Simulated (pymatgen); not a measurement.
# CsCoO₂: X-ray and neutron lines compared

CsCoO₂ in the monoclinic space group C2/c; a = 6.054 Å, b = 12.308 Å, c = 8.207 Å and β = 90.9° (computed by DFT). The two patterns below are simulations from the same structure, for Cr Kα radiation (2.2910 Å) and neutrons of 1.594 Å (without magnetic scattering). The axis Q = 4π sin θ/λ doesn’t depend on the wavelength, so lines of the same planes stand at the same place.

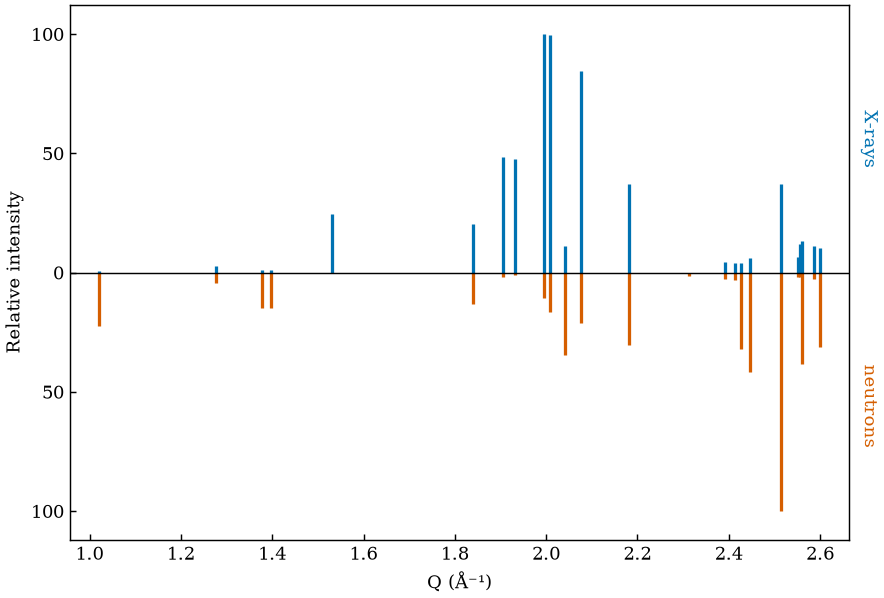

In the range that both cover, (131̄) (d = 3.148 Å) is the strongest line with X-rays and (023) (d = 2.499 Å) with neutrons. (023) goes from 37 % with X-rays to 100 % with neutrons. (131̄) goes from 100 % with X-rays to 10 % with neutrons. X-rays scatter from electrons, so Cs with 55 of them outweighs O with 8, and the atoms' scattering falls off towards high Q. Neutrons scatter from nuclei, without such a fall-off, and with scattering lengths that have nothing to do with the number of electrons: 5.4 fm for Cs, 2.5 fm for Co and 5.8 fm for O. The X-ray pattern was computed with B factors of 1.2 to 1.9 Å², the neutron pattern with the atoms at rest. Both patterns are scaled to their strongest line in the range shown; lines under about 1 % are missing. Whether CsCoO₂ takes this structure at room conditions isn't tested here.

Run times and hardware (pymatgen, CsCoO2), all on 1 thread of Arm Neoverse V1, shared host:

| run | wall time |
| --- | --- |
| X-ray powder pattern | 1.6 s |
| neutron powder pattern | 1.5 s |
